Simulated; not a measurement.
# Phonon branches of TaC

TaC (space group Fm3̄m, No. 225); a = 4.475 Å. The plot shows phonons computed with PBE by linear response on a 4 × 4 × 4 mesh of wavevectors (a plane-wave cutoff of 1007 eV and 12 × 12 × 12 k-points). The density of states is smoothed a little.

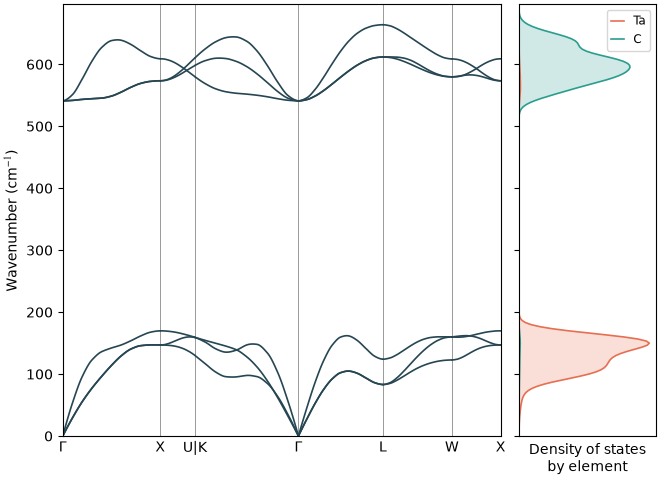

Six branches are drawn, three for each of the two atoms of the primitive cell. The highest frequency on these lines is 664 cm⁻¹, at L. Between 170 and 541 cm⁻¹ there are no modes; this gap parts the acoustic from the optical branches. Under the gap Ta carries nearly 100 % of the kinetic energy, over it C carries nearly 100 %. Along Γ–X, for example, the two lowest branches coincide: they are the transverse acoustic pair, which reaches 147 cm⁻¹ at X. At 300 K the thermal energy kT corresponds to 209 cm⁻¹; the harmonic heat capacity then reaches 75 % of the classical 3R per mole of atoms. The zero-point energy comes to 68 meV per atom.

| point | frequencies (cm⁻¹) |
| --- | --- |
| Γ | 0.0 (3×), 541 (3×) |
| X | 147 (2×), 170, 573 (2×), 609 |
| U, K | 130, 159, 159, 580, 598, 610 |
| L | 83.1 (2×), 124, 612 (2×), 664 |
| W | 123, 160 (2×), 580 (2×), 609 |

Run time: 2 min on 16 threads of Arm Neoverse V2, shared host (DFPT phonons and electron-phonon coupling, PBE, TaC, 2 atoms, k-mesh 12×12×12, cutoff 1006.8 eV, q-mesh 4×4×4).
